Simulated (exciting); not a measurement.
# ZrO2: the Zr L₃ edge from the Bethe–Salpeter equation, part 3 of 3

Aim: the Zr L₃ absorption edge of ZrO2 with the electron–hole interaction treated explicitly, and what each term of the kernel does.

exciting sodium; X-ray absorption, core-level Bethe-Salpeter equation, exchange and statically screened direct term, Tamm-Dancoff, all-electron LAPW+lo PBE.

So far. Step 5 (Independent particles): Maxima (height): 1.0 eV (0.62), 4.0 eV (0.60), 16.5 eV (0.12) and 20.9 eV (0.11). Against the singlet run the r.m.s. difference is 108 %. Moving the earlier curve by +4.8 eV leaves 33 %. The highest maximum lies at 1.0 eV (0.62), against -1.5 eV (1.00). Step 6 (Exchange alone): Maxima (height): 1.0 eV (0.62), 4.0 eV (0.60), 16.5 eV (0.12) and 20.9 eV (0.11). The spectrum is that of the independent-particle run within 1 %.

### 8. Local-field cutoff

Changed against the first singlet run: cutoff of the screened term (bohr⁻¹) from 3 to 1.5 and cutoff of the exchange term (bohr⁻¹) from 2 to 1.5.

Contents of input.xml:

```
<input>
  <title>ZrO2</title>
  <structure speciespath="." autormt="false" epslat="1.0e-5">
    <crystal>
      <basevect>6.7956441155 0.0000000000 0.0000000000</basevect>
      <basevect>0.0000000000 6.7956441155 0.0000000000</basevect>
      <basevect>0.0000000000 0.0000000000 9.7831121454</basevect>
    </crystal>
    <species speciesfile="Zr.xml" rmt="2.213">
      <atom coord="0.5000000000 0.5000000000 0.5000000000"/>
      <atom coord="0.0000000000 0.0000000000 0.0000000000"/>
    </species>
    <species speciesfile="O.xml" rmt="1.604">
      <atom coord="0.5000000000 0.0000000000 0.7970000000"/>
      <atom coord="0.5000000000 0.0000000000 0.2970000000"/>
      <atom coord="0.0000000000 0.5000000000 0.7030000000"/>
      <atom coord="0.0000000000 0.5000000000 0.2030000000"/>
    </species>
  </structure>
  <groundstate do="skip" xctype="GGA_PBE" ngridk="4 4 3" rgkmax="7" gmaxvr="14" nempty="8" swidth="0.001" maxscl="100" epsengy="1e-5"/>
  <xs xstype="BSE" ngridk="4 4 2" ngridq="4 4 2" vkloff="0.097 0.273 0.493" rgkmax="7" nempty="39" gqmax="1.5" lmaxapwwf="5" lmaxemat="3" broad="0.02903" tevout="true">
    <energywindow intv="79.328 80.945" points="439"/>
    <screening screentype="full" nempty="60"/>
    <BSE xas="true" xasspecies="1" xasatom="1" xasedge="L3" bsetype="singlet" nstlxas="1 35"/>
    <qpointset>
      <qpoint>0 0 0</qpoint>
    </qpointset>
    <plan>
      <doonly task="xsgeneigvec"/>
      <doonly task="screen"/>
      <doonly task="scrcoulint"/>
      <doonly task="exccoulint"/>
    </plan>
  </xs>
</input>
```

Contents of input.xml for the last start (plan only):

```
  <plan>
    <doonly task="bse"/>
  </plan>
```

Command:

```
> OMP_NUM_THREADS=1 mpirun -n 2 exciting
> OMP_NUM_THREADS=2 exciting
```

Numbers of over 12 decimals in the logs are rounded to 6 here.

Output:

```text
| EXCITING SODIUM started for task xsgeneigvec ( 301)                          =
One-shot GS runs for BSE calculations
One-shot GS runs for k+qmt/2 grids
Info(xsgeneigvec): Generating eigenvectors for Q-point      1
Info(xsgeneigvec): Generation of eigenvectors finished
| EXCITING SODIUM started for task screen ( 430)                               =
Info(screenlauncher): Calculating screening for unshifted q-grid.
Info(screenlauncher): Number of q points:      12
Info(screenlauncher): lowest (partially)  unoccupied state:     25
[...]
Info(setup_bse_block): Setting up RR part of hamiltonian
Info(setup_bse_block): Singlet spin state
Info(bse): Diagonalizing RR Hamiltonian (TDA)
Info(bse): Invoking Lapack routine ZHEEVR
      4480 eigen solutions found in the interval:
         i1=       1 i2=    4480
Info(bse): Writing excition energies and oscillator strengths to text file.
Info(makespectrum_dist): Making spectrum using formula for coupling with time reversed AR basis.
Info(makespectrum_dist): Using formalism for vanishing momentum transfer.
Info(writederived): Writing quantities derived from the macroscopic dielectric function.
Info(bselauncher): Spectrum finished for iqmt=  1
Info(bselauncher): All done for BSE type singlet
```

Run time: 9.2 min. Hardware: 2 MPI ranks of Arm Neoverse V2, shared host.

These settings are cheaper. The spectrum differs from the singlet run by 21 % r.m.s. Moving the earlier curve by +0.3 eV leaves 10 %. The highest maximum lies at -1.1 eV (0.91), against -1.5 eV (1.00). The first bright state moves from -3.46 to -3.27 eV. The kernels miss the short-range part of the Coulomb interaction, its components above their cutoff.

| E (eV) | first run | this run |
| --- | --- | --- |
| -9.0 | 0.02 | 0.02 |
| -8.0 | 0.03 | 0.03 |
| -7.0 | 0.05 | 0.04 |
| -6.0 | 0.09 | 0.07 |
| -5.0 | 0.18 | 0.14 |
| -4.0 | 0.53 | 0.39 |
| -3.0 | 0.72 | 0.72 |
| -2.0 | 0.79 | 0.56 |
| -1.0 | 0.81 | 0.90 |
| 0.0 | 0.35 | 0.47 |
| 1.0 | 0.19 | 0.26 |
| 2.0 | 0.12 | 0.14 |
| 3.0 | 0.09 | 0.11 |
| 4.0 | 0.07 | 0.08 |
| 5.0 | 0.05 | 0.06 |
| 6.0 | 0.05 | 0.05 |
| 7.0 | 0.05 | 0.05 |
| 8.0 | 0.04 | 0.05 |
| 9.0 | 0.05 | 0.05 |
| 10.0 | 0.05 | 0.05 |
| 11.0 | 0.05 | 0.05 |
| 12.0 | 0.06 | 0.06 |
| 13.0 | 0.07 | 0.08 |
| 14.0 | 0.08 | 0.08 |
| 15.0 | 0.09 | 0.10 |
| 16.0 | 0.07 | 0.09 |
| 17.0 | 0.07 | 0.08 |
| 18.0 | 0.06 | 0.07 |
| 19.0 | 0.06 | 0.07 |
| 20.0 | 0.07 | 0.08 |
| 21.0 | 0.05 | 0.06 |
| 22.0 | 0.05 | 0.06 |
| 23.0 | 0.05 | 0.05 |

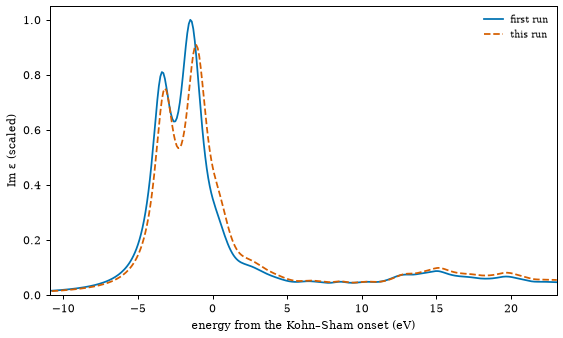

This run beside the first singlet run.

### 9. A changed run

In this try the input is made faulty on purpose, to show what that does.

Changes to input.xml since step 8:

```diff
@@ -20,3 +20,3 @@
   <groundstate do="skip" xctype="GGA_PBE" ngridk="4 4 3" rgkmax="7" gmaxvr="14" nempty="8" swidth="0.001" maxscl="100" epsengy="1e-5"/>
-  <xs xstype="BSE" ngridk="4 4 2" ngridq="4 4 2" vkloff="0.097 0.273 0.493" rgkmax="7" nempty="39" gqmax="1.5" lmaxapwwf="5" lmaxemat="3" broad="0.02903" tevout="true">
+  <xs xstype="BSE" ngridk="2 2 2" ngridq="2 2 2" vkloff="0 0 0" rgkmax="7" nempty="39" gqmax="3" lmaxapwwf="5" lmaxemat="3" broad="0.02903" tevout="true">
     <energywindow intv="79.328 80.945" points="439"/>
@@ -29,5 +29,7 @@
       <doonly task="xsgeneigvec"/>
+      <doonly task="writepmatxs"/>
+      <doonly task="scrgeneigvec"/>
+      <doonly task="scrwritepmat"/>
       <doonly task="screen"/>
       <doonly task="scrcoulint"/>
-      <doonly task="exccoulint"/>
     </plan>
```

Contents of input.xml for the exchange start (cutoff and plan only):

```
  gqmax="2"
  <plan>
    <doonly task="exccoulint"/>
  </plan>
```

Contents of input.xml for the last start (plan only):

```
  <plan>
    <doonly task="bse"/>
  </plan>
```

Command:

```
> OMP_NUM_THREADS=1 mpirun -n 2 exciting
> OMP_NUM_THREADS=1 mpirun -n 2 exciting
> OMP_NUM_THREADS=2 exciting
```

Output:

```text
| EXCITING SODIUM started for task xsgeneigvec ( 301)                          =
One-shot GS runs for BSE calculations
One-shot GS runs for k+qmt/2 grids
Info(xsgeneigvec): Generating eigenvectors for Q-point      1
Info(xsgeneigvec): Generation of eigenvectors finished
| EXCITING SODIUM started for task writepmatxs ( 320)                          =
Info(writepmatxs): Momentum matrix elements finished
| EXCITING SODIUM started for task scrgeneigvec ( 401)                         =
One-shot GS runs for BSE calculations
One-shot GS runs for k+qmt/2 grids
[...]
Info(setup_bse_block): Setting up RR part of hamiltonian
Info(setup_bse_block): Singlet spin state
Info(bse): Diagonalizing RR Hamiltonian (TDA)
Info(bse): Invoking Lapack routine ZHEEVR
      1120 eigen solutions found in the interval:
         i1=       1 i2=    1120
Info(bse): Writing excition energies and oscillator strengths to text file.
Info(makespectrum_dist): Making spectrum using formula for coupling with time reversed AR basis.
Info(makespectrum_dist): Using formalism for vanishing momentum transfer.
Info(writederived): Writing quantities derived from the macroscopic dielectric function.
Info(bselauncher): Spectrum finished for iqmt=  1
Info(bselauncher): All done for BSE type singlet
```

The job ended after 3.8 min (2 MPI ranks).

Wall time by task: xsgeneigvec 6.7 s, writepmatxs 4.8 s, scrgeneigvec 5.9 s, scrwritepmat 3.7 s, screen 45 s, scrcoulint 35 s, exccoulint 2 min, bse 2.3 s.

The input has a fault: a coarse mesh through the zone centre samples only symmetric points. In all it changes the k mesh from 4×4×2 to 2×2×2 and mesh offset from shifted to 0 0 0. The spectrum differs from the singlet run by 7 % r.m.s. The first bright state moves from -3.46 to -3.60 eV. The lowest bare transition of this run lies at 0.00 eV, against 0.23. A coarse mesh samples few band energies, and it inflates the long-range part of the attraction. Symmetric points repeat the same band energies.

| E (eV) | first run | this run |
| --- | --- | --- |
| -9.0 | 0.02 | 0.03 |
| -8.0 | 0.03 | 0.04 |
| -7.0 | 0.05 | 0.05 |
| -6.0 | 0.09 | 0.09 |
| -5.0 | 0.18 | 0.20 |
| -4.0 | 0.53 | 0.58 |
| -3.0 | 0.72 | 0.68 |
| -2.0 | 0.79 | 0.83 |
| -1.0 | 0.81 | 0.72 |
| 0.0 | 0.35 | 0.35 |
| 1.0 | 0.19 | 0.18 |
| 2.0 | 0.12 | 0.12 |
| 3.0 | 0.09 | 0.11 |
| 4.0 | 0.07 | 0.07 |
| 5.0 | 0.05 | 0.05 |
| 6.0 | 0.05 | 0.04 |
| 7.0 | 0.05 | 0.04 |
| 8.0 | 0.04 | 0.06 |
| 9.0 | 0.05 | 0.07 |
| 10.0 | 0.05 | 0.05 |
| 11.0 | 0.05 | 0.04 |
| 12.0 | 0.06 | 0.04 |
| 13.0 | 0.07 | 0.04 |
| 14.0 | 0.08 | 0.08 |
| 15.0 | 0.09 | 0.11 |
| 16.0 | 0.07 | 0.08 |
| 17.0 | 0.07 | 0.06 |
| 18.0 | 0.06 | 0.06 |
| 19.0 | 0.06 | 0.09 |
| 20.0 | 0.07 | 0.07 |
| 21.0 | 0.05 | 0.04 |
| 22.0 | 0.05 | 0.05 |
| 23.0 | 0.05 | 0.06 |

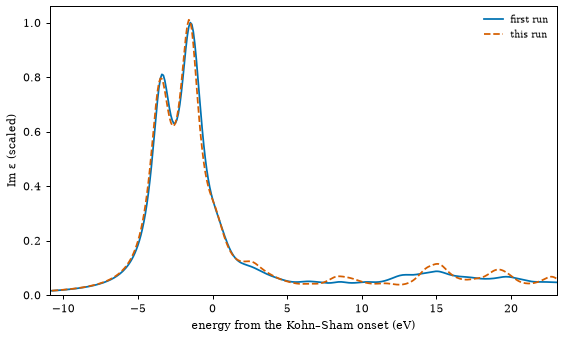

This run beside the first singlet run.

### 10. The levels of theory side by side

| level | curve passes 0.15 (eV) | highest maximum (eV) | its height |
| --- | --- | --- | --- |
| IP | -0.6 | 1.0 | 0.62 |
| RPA | -0.6 | 1.0 | 0.62 |
| singlet | -5.2 | -1.5 | 1.00 |

| E (eV) | IP | RPA | singlet |
| --- | --- | --- | --- |
| -9.0 | 0.01 | 0.01 | 0.02 |
| -8.0 | 0.01 | 0.01 | 0.03 |
| -7.0 | 0.01 | 0.01 | 0.05 |
| -6.0 | 0.01 | 0.01 | 0.09 |
| -5.0 | 0.02 | 0.02 | 0.18 |
| -4.0 | 0.03 | 0.03 | 0.53 |
| -3.0 | 0.04 | 0.04 | 0.72 |
| -2.0 | 0.06 | 0.06 | 0.79 |
| -1.0 | 0.11 | 0.11 | 0.81 |
| 0.0 | 0.29 | 0.29 | 0.35 |
| 1.0 | 0.62 | 0.62 | 0.19 |
| 2.0 | 0.46 | 0.46 | 0.12 |
| 3.0 | 0.55 | 0.55 | 0.09 |
| 4.0 | 0.60 | 0.60 | 0.07 |
| 5.0 | 0.46 | 0.46 | 0.05 |
| 6.0 | 0.24 | 0.24 | 0.05 |
| 7.0 | 0.14 | 0.14 | 0.05 |
| 8.0 | 0.10 | 0.10 | 0.04 |
| 9.0 | 0.07 | 0.07 | 0.05 |
| 10.0 | 0.06 | 0.06 | 0.05 |
| 11.0 | 0.07 | 0.07 | 0.05 |
| 12.0 | 0.06 | 0.06 | 0.06 |
| 13.0 | 0.07 | 0.07 | 0.07 |
| 14.0 | 0.09 | 0.09 | 0.08 |
| 15.0 | 0.09 | 0.09 | 0.09 |
| 16.0 | 0.12 | 0.12 | 0.07 |
| 17.0 | 0.12 | 0.12 | 0.07 |
| 18.0 | 0.11 | 0.11 | 0.06 |
| 19.0 | 0.09 | 0.10 | 0.06 |
| 20.0 | 0.10 | 0.10 | 0.07 |
| 21.0 | 0.11 | 0.11 | 0.05 |
| 22.0 | 0.09 | 0.09 | 0.05 |
| 23.0 | 0.09 | 0.09 | 0.05 |

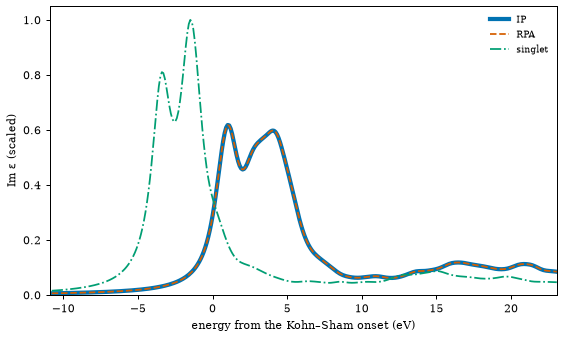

The spectrum at each level.

### 11. Summary of results

```json
{"absorber and edge": "Zr L₃, atom 1", "surroundings": "4 O at 2.08 Å and 4 O at 2.37 Å (distorted cubic, site symmetry -4m2)", "first bright state": "-3.46 eV from the Kohn–Sham onset, on this mesh", "highest maximum": "-1.5 eV", "cost of the BSE run": "21 min on 2 MPI ranks of Arm Neoverse V2, shared host; the last task ran on as many threads"}
```

What this shows: Is a core exciton bound? Yes on this mesh: the first bright state (over 5 % of the brightest) lies at -3.46 eV from the Kohn–Sham onset and at -3.69 eV from the lowest bare transition of its own mesh. Changing the half width (eV) from 0.79 to 0.2 alters the spectrum by 88 % r.m.s. Exchange alone changes the independent-particle spectrum by 0.1 % r.m.s. A mesh of 32 points doesn't converge binding energies, and fine structure above the first lines is partly noise of the mesh. Exchange and the short-range direct term aren't converged in the kernel cutoff. The zero comes from the unshifted 4×4×3 ground-state mesh; it is exact only where the band minimum lies on that mesh. The conduction states carry no spin here, so the exchange coupling to the spinor core hole is only partly held. This core level is treated alone, with no coupling to its spin–orbit partner. The Kohn–Sham onset, 2171 eV, is no photon energy (tabulated edge of the element: 2223 eV): the scale needs a rigid shift. Bands and screening come from semilocal DFT, whose small gap overscreens. Vibrations and energy-dependent lifetimes are left out. The structure is a published determination, not relaxed.

[Banner, clock and machine lines of the logs are left out without a mark of their own.]

[Logs are printed without paths, hosts, clocks, repeated set-up lines and the standing remarks that a program may print on its own settings, such as how far it seeks lower states.]

[Hosts, paths, dates, database ids (printed as entryN), source tags and the programs' standing remarks are cut or masked in the printed files.]
